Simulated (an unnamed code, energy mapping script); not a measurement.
# Spin model of GdCd2 from collinear orders

Wanted: the magnetic order of GdCd2, its couplings and an estimate of its ordering temperature, by PBE+U (6 eV).

Calculated with the unnamed code; PBE with U = 6 eV on Gd f, ortho-atomic projectors; plane waves, U on orthogonalised atomic orbitals unless named otherwise, collinear spin, no spin–orbit coupling.

### Step 1. The structure

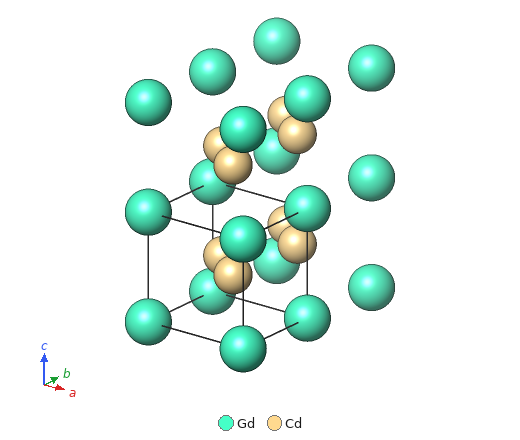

Start, viewed slightly off an axis; gadolinium teal, cadmium orange. 1×2×2 cells are drawn. Some periodic images of atoms are drawn too.

The cell comes from a database of computed structures, and need not be the one that the compound takes in experiment.

The U corrects the self-interaction that lets semilocal functionals spread d and f electrons too far. Its value here is typed, not computed.

### Step 2. A first run with parallel moments

One run in the crystal's own cell, under PBE with U = 5.4 eV on Gd f, ortho-atomic projectors, shows which elements keep a moment. Transition or f elements with 0.3 μB or more enter the spin model; moments induced on other atoms do not.

Contents of input.yaml:

```yaml
crystal:
  lattice:
    - [4.964639605, 0.0, 0.0]
    - [-2.482319802, 4.299504018, 0.0]
    - [0.0, 0.0, 3.4808024]
  atoms:
    - { symbol: Gd, position: [0.0, 0.0, 0.0], spin: 7.0 }
    - { symbol: Cd, position: [0.666666667, 0.333333333, 0.5] }
    - { symbol: Cd, position: [0.333333333, 0.666666667, 0.5] }
magnetization:
  spin_polarized: true
kpoints:
  mp_grid: { grid: [9, 9, 11] }
hamiltonian:
  xc: pbe
  hubbard:
    sites: [{ species: Gd, l: f, u_eff: 5.4 }]
    projectors: ortho-atomic
scf:
  occupations: { method: fermi_dirac, width: 0.1 }
output:
  eigenvalues: true
```

Run with:

```bash
dft run input.yaml --threads 4 --pin off --max-ram 8192MiB --backend cpu --events-out ev --progress --plain --runs-dir out
```

Numbers of over 12 decimals in the logs are rounded to 6 here.

What it wrote:

```text
Engine: dft, aarch64-unknown-linux-gnu
Pseudopotentials: kind: paw
Pseudopotential: Gd, paw, valence charge 18, recommended cutoff 420 eV (normal), Gd.paw
Pseudopotential: Cd, paw, valence charge 20, recommended cutoff 420 eV (normal), Cd.paw
Functional definition: PBE
  parameter kappa = 0.804
  parameter beta = 0.066725
  exchange = pbe_x(kappa = kappa, mu = beta*pi^2/3)
  correlation = pbe_c(beta = beta)
Crystal: 3 atoms, lattice volume = 74.299 Å³
Basis set: ecut = 420 eV, 1469 PW (Γ)
Bands: 39, of which v1, the nominal top of the filled ones, is band 29 counted from 1 (28 counted from 0)
Symmetry: 24 space group operations
Space group: P6/mmm (ITA 191), of the structure as read, at distance tolerance 4.2e-5 Å
Magnetic group: BNS 191.233 (UNI 1463), of the structure as read, at distance tolerance 4.2e-5 Å
k-points: 72 of 891
Non-local potential: Gd, projectors of the file, l = 0: 3, l = 1: 2, l = 2: 2, l = 3: 3
Non-local potential: Cd, projectors of the file, l = 0: 3, l = 1: 2, l = 2: 2, l = 3: 1
PAW form: soft (Blöchl's): semilocal exchange-correlation on the pseudo side does not see the compensation charge
PAW one-centre angular grid: Gd, 590 points (default); XC on 64 Gauss nodes
PAW one-centre angular grid: Cd, 590 points (default); XC on 64 Gauss nodes
Initial density: superposition of atomic densities (chi_scale 0.1, normalization cell)
Starting moments: Σ|m| = 7 μB on 1 of 3 sites
Initial wavefunctions: pseudopotential atomic-orbital guess
Functional: x = pbe(κ = 0.804, μ = 0.219515), c = pbe(β = 0.066725)
iter 1 solved again at ethr=2.89e-3 eV; its pass at ethr=3.10e-3 eV (dr2=1.67e0 eV) is discarded
SCF iter   1: F=—  HF=-25841.549364 eV  |F-HF|=—  |Δ(HF+E_count)|=         —  Δρ=3.46e-2 (↑2.10e-2 ↓3.46e-2)  dr2=1.67e0  dr2_m=2.44e-1  M=7.372 μB ∫|m|=7.379 μB  β_m=0.30  ethr=2.89e-3  ⟨swp⟩=1.0  Hψ=25078  notcnv=0
Mixer restart at iter 1: flushing history
preconditioner: auto → Kerker (q_TF=auto, 2.618 Å⁻¹)  [metal: Δε(μ)=0.004 eV  Ē_g=11.555 eV  σ=0.100 eV  W_gap=0.01  n_scr=26 (ndim 8)  ℏωp=27.2 eV  f_vac=0.000  D(μ)=3.02/eV (n_scr^D=26)]
spin=Collinear: Kerker preconditioning applied to the charge; magnetization (m = ρ↑ − ρ↓) channel mixes plain (no charge-response kernel on spin).
SCF iter   2: F=—  HF=-25841.567803 eV  |F-HF|=—  |Δ(HF+E_count)|=   1.84e-2  Δρ=2.83e-2 (↑1.45e-2 ↓2.83e-2)  dr2=8.58e-1  dr2_m=1.82e-1  M=7.449 μB ∫|m|=7.459 μB  β_m=0.60  ethr=2.88e-3  ⟨swp⟩=2.0  Hψ=6385  notcnv=0
SCF iter   3: F=—  HF=-25842.048438 eV  |F-HF|=—  |Δ(HF+E_count)|=   4.81e-1  Δρ=5.39e-3 (↑3.54e-3 ↓5.39e-3)  dr2=4.24e-2  dr2_m=6.54e-3  M=7.643 μB ∫|m|=7.660 μB  β_m=0.71  ethr=1.48e-3  ⟨swp⟩=2.5  Hψ=11547  notcnv=0  defer=42
[...]
SCF iter   7: F=—  HF=-25842.038088 eV  |F-HF|=—  |Δ(HF+E_count)|=   4.74e-5  Δρ=1.63e-4 (↑4.30e-5 ↓1.63e-4)  dr2=2.91e-5  dr2_m=4.07e-6  M=7.695 μB ∫|m|=7.713 μB  β_m=0.90  ethr=3.88e-7  ⟨swp⟩=2.0  Hψ=8773  notcnv=0  defer=42
SCF iter   8: F=—  HF=-25842.038101 eV  |F-HF|=—  |Δ(HF+E_count)|=   1.28e-5  Δρ=2.89e-5 (↑2.13e-5 ↓2.89e-5)  dr2=1.82e-6  dr2_m=2.15e-7  M=7.694 μB ∫|m|=7.711 μB  β_m=0.95  ethr=5.02e-8  ⟨swp⟩=2.0  Hψ=8740  notcnv=0  defer=41
SCF iter   9: F=—  HF=-25842.038102 eV  |F-HF|=—  |Δ(HF+E_count)|=   1.40e-6  Δρ=8.23e-6 (↑8.23e-6 ↓7.05e-6)  dr2=1.73e-8  dr2_m=3.31e-8  M=7.693 μB ∫|m|=7.710 μB  β_m=0.98  ethr=3.14e-9  ⟨swp⟩=2.0  Hψ=8918  notcnv=0  defer=41
SCF iter  10: F=-25842.038102 eV  HF=-25842.038102 eV  |F-HF|=2.79e-9  |Δ(HF+E_count)|=   2.19e-7  Δρ=2.75e-6 (↑2.75e-6 ↓2.08e-6)  dr2=7.40e-9  dr2_m=2.90e-9  M=7.693 μB ∫|m|=7.710 μB  ethr=2.99e-11  ⟨swp⟩=3.6  Hψ=19613  notcnv=0
SCF 1 converged in 10 iterations: F = -25842.038102 eV  dr2 = 7.40e-9
[...]
the search or the solves at the SCF's close seem to have found levels that the self-consistency loop had missed (the run counts 1). By its estimate they hold under 1e-12 electrons; where the run keeps them, the occupations were computed again with them
SCF converged after 10 iterations
Magnetization: 7.6927 μB (32.8464 up, 25.1536 down)
Absolute magnetization: 7.7113 μB (∫|ρ↑−ρ↓|, with the PAW one-centre terms)
Spin contamination: 0.0247 ħ² per cell (⟨S²⟩ above its minimum at these occupations)
Per-site moments (μB) at R_I (Å): [(7.336702, 1.383252), (0.010491, 1.182364), (0.010491, 1.182364)]
Free energy (F): -25842.038102 eV
Harris-Foulkes:  -25842.038102 eV  (|F-HF|=2.79e-9)
Internal energy: -25841.969257 eV  (E = F + TS)
E sigma→0 (E₀):  -25842.003680 eV
Entropy (-TS):   -0.068845 eV (-22.948 meV/atom)
Fermi energy:    13.868432 eV
--- Per-component energies (eV) ---
  E_band       = -838.138869
  E_kinetic    = 1414.838105
  E_local      = -8191.150014  (includes V_loc(G=0)·N_el)
  E_nonlocal   = 346.144208
  E_hartree    = 3742.219125
  E_xc         = -589.967413
  E_vxc        = -700.480251  (∫ρ·V_xc dr)
  E_hubbard    = 0.062292  (on-site DFT+U / exact-exchange correction)
  E_vhub       = -18.802190  (the Hubbard potential's part of the band-sum identity)
  E_paw        = -14608.562819  (= ΣΔE_a)
  E_vpaw       = -1173.125824  (= ΣTr[D̂ρ^β])
  E_aug_tail   = 0.000027  (compensation charges beyond the density's cutoff)
  E_ewald      = -7955.552767
  E_smearing   = -0.068845  (= −TS)
  E_closure    = -0.000000  (closes the sum)
  Σ components = -25842.038102   (vs F -25842.038102, Δ=0.00e0)
--- Band table (eV; the first three rows and the last of 144) ---
  k-point 0 ↑: bands = [... 25 lower, 5.6534, 5.6534, 5.6963, 5.6963, 6.4193, 12.7429, 12.7429, 13.0476, ... 6 higher]
  k-point 1 ↑: bands = [... 25 lower, 5.6527, 5.6527, 5.6834, 5.6834, 6.5535, 12.8739, 12.8739, 13.2356, ... 6 higher]
  k-point 2 ↑: bands = [... 25 lower, 5.6500, 5.6526, 5.6526, 5.6633, 6.9495, 13.2538, 13.2538, 13.6363, ... 6 higher]
  k-point 71 ↓: bands = [... 25 lower, 13.5586, 14.0746, 16.2307, 16.2307, 16.2633, 16.2851, 16.3228, 16.4154, ... 6 higher]
Occupation matrices written to <dir>
```

Wall time 14 s (4 threads of Arm Neoverse N1, shared host); peak memory 0.69 GiB; 52 s of CPU time.

In the SCF lines HF is the Harris–Foulkes energy and dr2 the Hartree energy of the density residual, in eV; the loop may stop once dr2 is under the threshold and the program's other checks hold. Hψ counts applications of the Hamiltonian.

Spin moment in the sphere by atom:

```
atom  spin moment in the sphere (μB)
 Gd1                            7.34
 Cd2                            0.01
 Cd3                            0.01
```

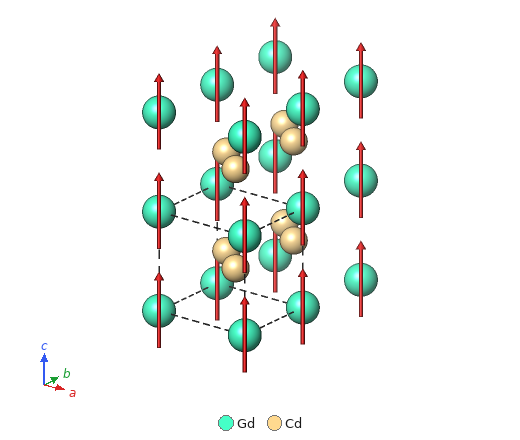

Spin moment in the sphere as arrows, the longest 7.34 μB. Up and down stand for the sign. Arrows give size and sign along the axis of quantisation, drawn up and down the page. 1×2×2 cells are drawn. Some periodic images of atoms are drawn too.

The run ends ferromagnetic; Gd carries the moments.

### Step 3. One set of occupation matrices for all orders

A corrected shell can settle in several orbital fillings. One parallel run, with an occupation width a fifth wider than the orders use, therefore is to supply the occupation matrices. All orders start from them.

Changes to input.yaml since step 2:

```diff
@@ -16,6 +16,6 @@
   hubbard:
-    sites: [{ species: Gd, l: f, u_eff: 5.4 }]
+    sites: [{ species: Gd, l: f, u_eff: 6.0 }]
     projectors: ortho-atomic
 scf:
-  occupations: { method: fermi_dirac, width: 0.1 }
+  occupations: { method: fermi_dirac, width: 0.12 }
 output:
```

What it wrote:

```text
[...]
Crystal: 3 atoms, lattice volume = 74.299 Å³
Basis set: ecut = 420 eV, 1469 PW (Γ)
Bands: 39, of which v1, the nominal top of the filled ones, is band 29 counted from 1 (28 counted from 0)
Symmetry: 24 space group operations
[...]
k-points: 72 of 891
[...]
Starting moments: Σ|m| = 7 μB on 1 of 3 sites
[...]
SCF iter  10: F=-25842.046624 eV  HF=-25842.046624 eV  |F-HF|=5.04e-9  |Δ(HF+E_count)|=   1.73e-7  Δρ=2.27e-6 (↑2.27e-6 ↓1.67e-6)  dr2=3.56e-9  dr2_m=2.13e-9  M=7.687 μB ∫|m|=7.706 μB  ethr=3.27e-11  ⟨swp⟩=2.7  Hψ=19426  notcnv=0
SCF 1 converged in 10 iterations: F = -25842.046624 eV  dr2 = 3.56e-9
[...]
SCF converged after 10 iterations
Magnetization: 7.6874 μB (32.8437 up, 25.1563 down)
Absolute magnetization: 7.7070 μB (∫|ρ↑−ρ↓|, with the PAW one-centre terms)
[...]
Per-site moments (μB) at R_I (Å): [(7.337400, 1.383252), (0.00968908, 1.182364), (0.00968908, 1.182364)]
Free energy (F): -25842.046624 eV
[...]
Internal energy: -25841.948501 eV  (E = F + TS)
E sigma→0 (E₀):  -25841.997562 eV
Entropy (-TS):   -0.098123 eV (-32.708 meV/atom)
Fermi energy:    13.871819 eV
[...]
--- Band table (eV; the first three rows and the last of 144) ---
  k-point 0 ↑: bands = [... 25 lower, 5.4790, 5.4790, 5.6296, 5.6296, 6.4204, 12.7431, 12.7431, 13.0505, ... 6 higher]
  k-point 1 ↑: bands = [... 25 lower, 5.4719, 5.4980, 5.6213, 5.6213, 6.5545, 12.8740, 12.8740, 13.2383, ... 6 higher]
  k-point 2 ↑: bands = [... 25 lower, 5.4517, 5.5743, 5.5992, 5.5992, 6.9502, 13.2538, 13.2538, 13.6387, ... 6 higher]
  k-point 71 ↓: bands = [... 25 lower, 13.5588, 14.0738, 16.5079, 16.5079, 16.5154, 16.5709, 16.6109, 16.7023, ... 6 higher]
Occupation matrices written to <dir>
```

Elapsed: 13 s, on 4 threads; peak memory 0.66 GiB.

Read from the output:

```yaml
final_state: ferromagnetic
electrons_in_the_corrected_shells: 7.008 e
largest_moment: 7.337 μB
```

### Step 4. Order 1: parallel, cell A of 6 atoms

Each cell gets its own parallel run on the same mesh, so that most of the mesh error cancels in the differences.

Contents of input.yaml:

```yaml
crystal:
  lattice:
    - [-4.964639605, 0.0, 0.0]
    - [-2.482319802, 4.299504018, 3.4808024]
    - [-2.482319802, 4.299504018, -3.4808024]
  atoms:
    - { symbol: Gd, position: [0.0, 0.0, 0.0], spin: 7.0 }
    - { symbol: Gd, position: [0.0, 0.5, 0.5], spin: 7.0 }
    - { symbol: Cd, position: [0.333333333, 0.416666666, 0.916666666] }
    - { symbol: Cd, position: [0.333333333, 0.916666667, 0.416666667] }
    - { symbol: Cd, position: [0.666666667, 0.583333333, 0.083333334] }
    - { symbol: Cd, position: [0.666666667, 0.083333334, 0.583333333] }
magnetization:
  spin_polarized: true
kpoints:
  mp_grid: { grid: [9, 9, 9] }
hamiltonian:
  xc: pbe
  hubbard:
    sites:
      - { species: Gd, l: f, u_eff: 6.0 }
      - { site: 0, l: f, u_eff: 6.0, starting_ns: [{ spin: up, occupation_matrix: gd1_major }, { spin: down, occupation_matrix: gd1_minor }] }
      - { site: 1, l: f, u_eff: 6.0, starting_ns: [{ spin: up, occupation_matrix: gd1_major }, { spin: down, occupation_matrix: gd1_minor }] }
    projectors: ortho-atomic
    occupation_matrices:
      gd1_major:
        matrix:
          - [0.999, 0.0, 0.0, 0.0, 0.0, 0.0, 0.0]
          - [0.0, 0.999, 0.0, 0.0, 0.0, 0.0, 0.0]
          - [0.0, 0.0, 0.999, 0.0, 0.0, 0.0, 0.0]
          - [0.0, 0.0, 0.0, 0.999, 0.0, 0.0, 0.0]
          - [0.0, 0.0, 0.0, 0.0, 0.999, 0.0, 0.0]
          - [0.0, 0.0, 0.0, 0.0, 0.0, 0.999, 0.0]
          - [0.0, 0.0, 0.0, 0.0, 0.0, 0.0, 0.999]
      gd1_minor:
        matrix:
          - [0.001, 0.0, 0.0, 0.0, 0.0, 0.0, 0.0]
          - [0.0, 0.002, 0.0, 0.0, 0.0, 0.0, 0.0]
          - [0.0, 0.0, 0.002, 0.0, 0.0, 0.0, 0.0]
          - [0.0, 0.0, 0.0, 0.003, 0.0, 0.0, 0.0]
          - [0.0, 0.0, 0.0, 0.0, 0.003, 0.0, 0.0]
          - [0.0, 0.0, 0.0, 0.0, 0.0, 0.002, 0.0]
          - [0.0, 0.0, 0.0, 0.0, 0.0, 0.0, 0.001]
scf:
  occupations: { method: fermi_dirac, width: 0.1 }
output:
  eigenvalues: true
  write_density: true
  write_potential: true
  elf: true
  volumetric_format: npy
```

What it wrote:

```text
[...]
Crystal: 6 atoms, lattice volume = 148.599 Å³
Basis set: ecut = 420 eV, 2917 PW (Γ)
Bands: 78, of which v1, the nominal top of the filled ones, is band 58 counted from 1 (57 counted from 0)
Symmetry: 16 space group operations
[...]
k-points: 125 of 729
[...]
Starting moments: Σ|m| = 14 μB on 2 of 6 sites
[...]
SCF iter   1: F=—  HF=-51685.087299 eV  |F-HF|=—  |Δ(HF+E_count)|=         —  Δρ=4.60e-2 (↑2.19e-2 ↓4.60e-2)  dr2=4.02e0  dr2_m=8.98e-1  M=14.772 μB ∫|m|=14.794 μB  β_m=1.00  ethr=3.10e-3  ⟨swp⟩=5.8  Hψ=63196  notcnv=0  defer=80
[...]
SCF iter   5: F=—  HF=-51684.044347 eV  |F-HF|=—  |Δ(HF+E_count)|=   1.97e-2  Δρ=1.60e-3 (↑1.60e-3 ↓1.13e-3)  dr2=4.81e-3  dr2_m=4.53e-4  M=15.340 μB ∫|m|=15.374 μB  β_m=0.30  ethr=1.47e-5  ⟨swp⟩=2.0  Hψ=32236  notcnv=0  defer=891
[...]
spin-set hold released at iteration 5 (site moments contracting): the magnetisation degrees of freedom join the quasi-Newton model from the next iteration; the mixer history was flushed
SCF iter   6: F=—  HF=-51684.053349 eV  |F-HF|=—  |Δ(HF+E_count)|=   9.00e-3  Δρ=1.50e-3 (↑1.50e-3 ↓9.74e-4)  dr2=3.84e-3  dr2_m=3.45e-4  M=15.348 μB ∫|m|=15.382 μB  β_m=0.65  ethr=4.15e-6  ⟨swp⟩=2.0  Hψ=30930  notcnv=0  defer=891
[...]
SCF iter  12: F=-51684.064755 eV  HF=-51684.064755 eV  |F-HF|=4.24e-9  |Δ(HF+E_count)|=   4.98e-8  Δρ=1.82e-6 (↑1.64e-6 ↓1.82e-6)  dr2=2.02e-8  dr2_m=1.19e-10  M=15.370 μB ∫|m|=15.404 μB  ethr=8.62e-11  ⟨swp⟩=9.6  Hψ=65341  notcnv=0
SCF 1 converged in 12 iterations: F = -51684.064755 eV  dr2 = 2.02e-8
[...]
SCF converged after 12 iterations
Magnetization: 15.3700 μB (65.6850 up, 50.3150 down)
Absolute magnetization: 15.4067 μB (∫|ρ↑−ρ↓|, with the PAW one-centre terms)
[...]
Per-site moments (μB) at R_I (Å): [(7.336955, 1.383252), (7.336955, 1.383252), (0.00957736, 1.182364), (0.00957736, 1.182364), (0.00957736, 1.182364), (0.00957736, 1.182364)]
Free energy (F): -51684.064755 eV
[...]
Internal energy: -51683.927222 eV  (E = F + TS)
E sigma→0 (E₀):  -51683.995989 eV
Entropy (-TS):   -0.137533 eV (-22.922 meV/atom)
Fermi energy:    13.868024 eV
[...]
--- Specified on-site occupations, and those of the state reported ---
  electrons in the specified blocks: 14.0140 specified, 14.0153 found
  site 0 (l=f) ↓: largest change of an orbital's occupation 0.0002; electrons 0.0140 specified, 0.0142 found; spectral distance 0.0004
[...]
site 0 (l=f) ↑: largest change of an orbital's occupation 0.0001; electrons 6.9930 specified, 6.9935 found; spectral distance 0.0002
[...]
--- Band table (eV; the first three rows and the last of 250) ---
  k-point 0 ↑: bands = [... 54 lower, 5.6313, 5.7574, 5.8807, 5.9292, 6.4217, 10.0418, 12.0913, 12.4333, ... 16 higher]
  k-point 1 ↑: bands = [... 54 lower, 5.6336, 5.7394, 5.8662, 5.9198, 6.5025, 9.9493, 11.7550, 12.4984, ... 16 higher]
  k-point 2 ↑: bands = [... 54 lower, 5.6362, 5.6910, 5.8257, 5.8882, 6.7455, 9.6003, 11.4392, 12.4294, ... 16 higher]
  k-point 124 ↓: bands = [... 54 lower, 16.1890, 16.3994, 16.5444, 16.5467, 16.5654, 16.5670, 16.5799, 16.5999, ... 16 higher]
Occupation matrices written to <dir>
```

Run time: 1.7 min. Hardware: 4 threads; peak memory 2.3 GiB; 6.7 min of CPU time.

Spin moment in the sphere by atom:

```
atom  spin moment in the sphere (μB)
 Gd1                            7.34
 Gd2                            7.34
 Cd3                            0.01
 Cd4                            0.01
 Cd5                            0.01
 Cd6                            0.01
```

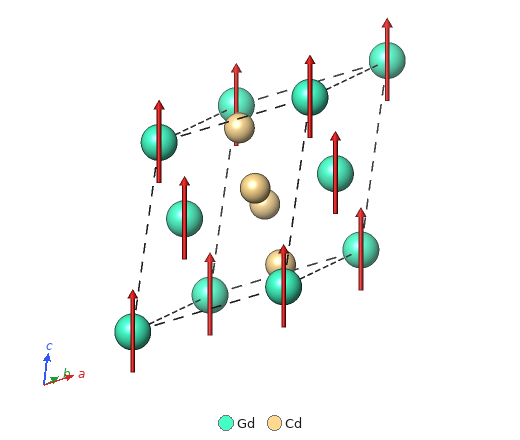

Spin moment in the sphere as arrows, the longest 7.34 μB. Up and down stand for the sign. Arrows give size and sign along the axis of quantisation, drawn up and down the page. Some periodic images of atoms are drawn too.

The run ends ferromagnetic.

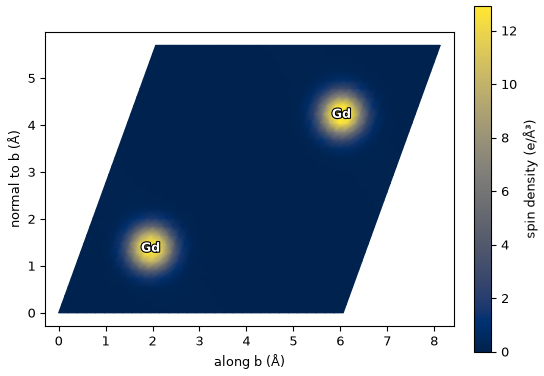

Spin density in the bc plane at fractional x = 0.000, with atoms of Gd within 0.2 Å of it. The map starts off the cell's origin, so that atoms lie inside it.

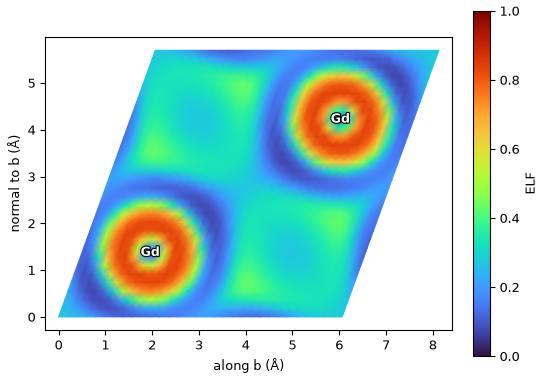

ELF in the bc plane at fractional x = 0.000, with atoms of Gd within 0.2 Å of it. It is the smooth field of the valence electrons, not physical close to the nuclei. The map starts off the cell's origin, so that atoms lie inside it.

(Continued in part 2 of 3.)

[Logs and program files are shortened in this print: banners, set-up blocks, solver, clock and traceback lines can be left out without a mark of their own.]

[Logs are printed without paths, hosts, clocks, repeated set-up lines and the standing remarks that a program may print on its own settings, such as how far it seeks lower states.]

[Hosts, paths, dates, database ids (printed as entryN), source tags and the programs' standing remarks are cut or masked in the printed files.]

[Where a cell is said to come from a database of computed structures, the database is the Materials Project.]
